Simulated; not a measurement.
**NbH (quintet): inputs that go wrong at distance Nb1–H2 = 2.417 Å**

3 inputs are run for NbH (quintet) as typed; the log has to tell whether the result can be used and what must change.

Method: the settings change from run to run; program: unnamed code, Gaussian basis.

21 further runs of the same task are left out: 6 for a known fault of the program, 12 that didn't finish, 3 set aside as unsound or not needed. Runs told in other sessions of the task aren't counted.

**1. The geometry**

The geometry derives from a PBE0/def2-TZVP stationary point (not a proven minimum). One bond is set to the value named and the two fragments are kept rigid. No spin-orbit coupling is included. Elements past krypton take def2 core potentials.

2 atoms, charge 0, spin multiplicity 5.

Atoms are counted from 1 here; the program's logs count them from 0.

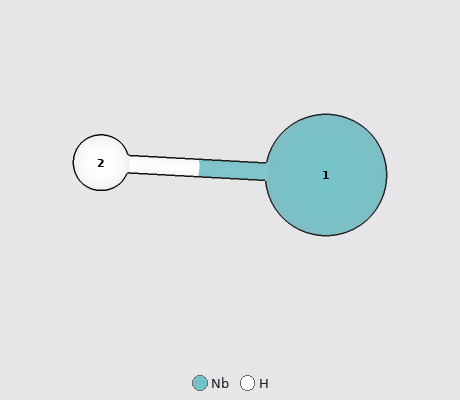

The geometry (niobium teal, hydrogen white); atoms are numbered from 1 in the order of the file.

Geometry (Å):

```
Nb    0.00000    0.00000    0.00000
H     0.00000    0.00000    2.41700
```

**2. Attempt 1**

The input, in.yaml:

```yaml
crystal:
  periodic: [false, false, false]
  atoms:
    - {symbol: Nb, position_ang: [0.300000, 0.300000, 2.467000]}
    - {symbol: H, position_ang: [0.000000, 0.000000, 2.417000]}
basis:
  gaussian: {orbitals: def2-TZVP}
magnetization: {spin_polarized: false, initial_magnetization: 4}
correlation: {active_space: {ras: {orbitals: [1, 4, 37], electrons: 6, max_holes: 2, max_particles: 2}, fixed_orbitals: true}}
accuracy: high
output: {forces: true}
```

On the command line:

```console
dft run in.yaml --threads 1 --pin off --events-out ev --progress --plain --max-ram 2393MiB
```

Log:

```text
Functional definition: HF
  name "HF"
  cite "Fock, Z. Phys. 61, 126 (1930) doi:10.1007/BF01340294"
  parent pbe
  exchange = exact_x
  correlation = 0
669 factors; integrals over basis functions are off by at most 2.4e-9 eV
mean field evaluation 1: about -1372.6423 eV, gradient 2.3e1 eV
mean field evaluation 2: about -1372.6553 eV, gradient 2.3e1 eV
mean field evaluation 4: about -1373.8868 eV, gradient 4.1e0 eV
mean field evaluation 8: about -1374.1015 eV, gradient 4.1e-1 eV
mean field evaluation 16: about -1374.1081 eV, gradient 1.9e-6 eV
mean field evaluation 32: about -1374.0823 eV, gradient 1.2e0 eV
mean field evaluation 64: about -1374.1080 eV, gradient 1.1e-1 eV
mean field -1374.10805608 eV, -50.4975396571 hartree, gradient 1.8e-8 eV, S^2 6.000000; 9 other end points of the search recorded, 0 dependent functions left out
reference -1374.10805608 eV, -50.4975396571 hartree; 9, 5 occupied and 37, 41 virtual orbitals, 669 factors
state -1376.36808892 eV, -50.5805943322 hartree
the calculation of the forces begins
Total energy: -1376.36808892 eV, -50.5805943322 hartree
Atom 0 at     0.300000     0.300000     2.467000 Å, force   686.345746   686.345746   114.390958 eV/Å
Atom 1 at     0.000000     0.000000     2.417000 Å, force  -686.345746  -686.345746  -114.390958 eV/Å
Dipole moment:     0.091100     0.091100     0.015183 e Å
```

It took 4.3 s on 1 thread of Intel Xeon at 2.60GHz, shared host.

What is wrong: The run converged, which proves nothing about the input. One atom lies on top of another. The shortest distance is 0.43 Å, against 2.42 Å in the geometry of step 1. Its energy belongs to another geometry. Cure: restore its position.

**3. Attempt 2**

The input, in.yaml:

```yaml
crystal:
  periodic: [false, false, false]
  atoms:
    - {symbol: Nb, position_ang: [0.000000, 0.000000, 0.000000]}
    - {symbol: H, position_ang: [0.000000, 0.000000, 2.417000]}
basis:
  gaussian: {orbitals: def2-TZVP}
magnetization: {spin_polarized: false, initial_magnetization: 4}
correlation: {active_space: {ras: {orbitals: [1, 4, 37], electrons: 3, max_holes: 2, max_particles: 2}, fixed_orbitals: true}}
scf: {omitted_lower_state_checks: [cluster_reference]}
output: {forces: true}
```

The command is unchanged.

Log:

```text
Functional definition: HF
  name "HF"
  cite "Fock, Z. Phys. 61, 126 (1930) doi:10.1007/BF01340294"
  parent pbe
  exchange = exact_x
  correlation = 0
these checks for a lower state are left out or cut short: cluster_reference
405 factors; integrals over basis functions are off by at most 6.5e-4 eV
mean field evaluation 1: about -1545.5932 eV, gradient 9.8e0 eV
mean field evaluation 2: about -1545.5962 eV, gradient 9.8e0 eV
mean field evaluation 4: about -1546.9562 eV, gradient 2.0e0 eV
mean field evaluation 8: about -1547.0361 eV, gradient 1.4e-1 eV
mean field evaluation 16: about -1547.0369 eV, gradient 1.9e-6 eV
mean field evaluation 32: about -1546.9471 eV, gradient 8.6e-2 eV
mean field evaluation 64: about -1546.9833 eV, gradient 1.5e0 eV
mean field evaluation 96: about -1547.0306 eV, gradient 1.0e-1 eV
mean field evaluation 128: about -1546.9759 eV, gradient 3.5e-1 eV
mean field evaluation 160: about -1546.9392 eV, gradient 2.0e0 eV
mean field evaluation 192: about -1546.6090 eV, gradient 7.1e-7 eV
mean field evaluation 224: about -1546.9322 eV, gradient 1.2e0 eV
mean field evaluation 256: about -1546.9473 eV, gradient 1.1e-2 eV
mean field evaluation 288: about -1547.0369 eV, gradient 6.8e-5 eV
mean field -1547.03687335 eV, -56.8525564762 hartree, gradient 1.9e-6 eV, S^2 6.000000; 22 other end points of the search recorded, 0 dependent functions left out
reference -1547.03687335 eV, -56.8525564762 hartree; 9, 5 occupied and 37, 41 virtual orbitals, 405 factors
Error: 3 electrons in 42 orbitals form no window around the highest filled level of the reference
```

Run time: 1.8 s. Hardware: 1 thread of Intel Xeon at 2.60GHz, shared host.

What is wrong: The run stopped with an error. The electron count of the restricted space is wrong. Fix: count the correlated electrons again.

**4. Attempt 3**

The input, in.yaml:

```yaml
crystal:
  periodic: [false, false, false]
  atoms:
    - {symbol: Nb, position_ang: [0.000000, 0.000000, 0.000000]}
    - {symbol: H, position_ang: [0.000000, 0.000000, 2.417000]}
basis:
  gaussian: {orbitals: def2-TZVP}
magnetization: {spin_polarized: false, initial_magnetization: 4}
correlation: {method: fic_mrcisd_q, electrons: outside_noble_gas, active_space: {window: {electrons: 6, orbitals: 6}, states: [{multiplicity: 5, irrep: T2g, weights: [1]}]}}
scf: {lower_state_search: full}
```

Same command.

Log:

```text
Functional definition: HF
  name "HF"
  cite "Fock, Z. Phys. 61, 126 (1930) doi:10.1007/BF01340294"
  parent pbe
  exchange = exact_x
  correlation = 0
678 factors; integrals over basis functions are off by at most 2.3e-7 eV
mean field evaluation 1: about -1545.5938 eV, gradient 9.8e0 eV
mean field evaluation 2: about -1545.5957 eV, gradient 9.8e0 eV
mean field evaluation 4: about -1546.9563 eV, gradient 2.0e0 eV
mean field evaluation 8: about -1547.0361 eV, gradient 1.4e-1 eV
mean field evaluation 16: about -1546.1009 eV, gradient 5.0e0 eV
mean field evaluation 32: about -1546.9473 eV, gradient 2.7e-3 eV
mean field evaluation 64: about -1547.0358 eV, gradient 1.1e-1 eV
mean field evaluation 96: about -1546.7592 eV, gradient 1.5e0 eV
mean field evaluation 128: about -1547.0043 eV, gradient 2.2e0 eV
mean field evaluation 160: about -1546.1009 eV, gradient 5.0e0 eV
mean field evaluation 192: about -1546.6327 eV, gradient 7.1e-1 eV
mean field evaluation 224: about -1546.9473 eV, gradient 2.7e-6 eV
mean field evaluation 256: about -1546.9473 eV, gradient 1.0e-2 eV
mean field evaluation 288: about -1541.2179 eV, gradient 1.4e1 eV
mean field evaluation 320: about -1545.3110 eV, gradient 9.0e-2 eV
mean field evaluation 352: about -1545.3108 eV, gradient 1.2e-1 eV
mean field evaluation 384: about -1541.3156 eV, gradient 2.0e0 eV
mean field -1547.03688545 eV, -56.8525569209 hartree, gradient 2.4e-6 eV, S^2 6.000000; 29 other end points of the search recorded, 0 dependent functions left out
reference -1547.03688545 eV, -56.8525569209 hartree; 9, 5 occupied and 37, 41 virtual orbitals, 678 factors
Error: the irrep T2g is not accepted for these orbitals, which take A1, B1, B2, A2, or 1 to 4
```

Wall time 2.6 s (1 thread of Intel Xeon at 2.60GHz, shared host).

What is wrong: The run stopped with an error. The symmetry label isn't among those of the (sub)group in which the program labels its orbitals. Cure: name an irrep that the log lists.

**5. How the runs ended**

```tsv
attempt	level	ended	cause	time
1	CISD/def2-TZVP	converged	one atom lies on top of another	4.3 s
2	CISD/def2-TZVP	stopped by an error	the electron count of the restricted space is wrong	1.8 s
3	MRCISD+Q(6,6)/def2-TZVP	stopped by an error	the symmetry label isn't among those of the (sub)group in which the program labels its orbitals	2.6 s
```

1 converged, 2 stopped by an error. The input that converges on a wrong geometry or spin is the dangerous one: no error points at it, so geometry and ⟨S²⟩ have to be checked.
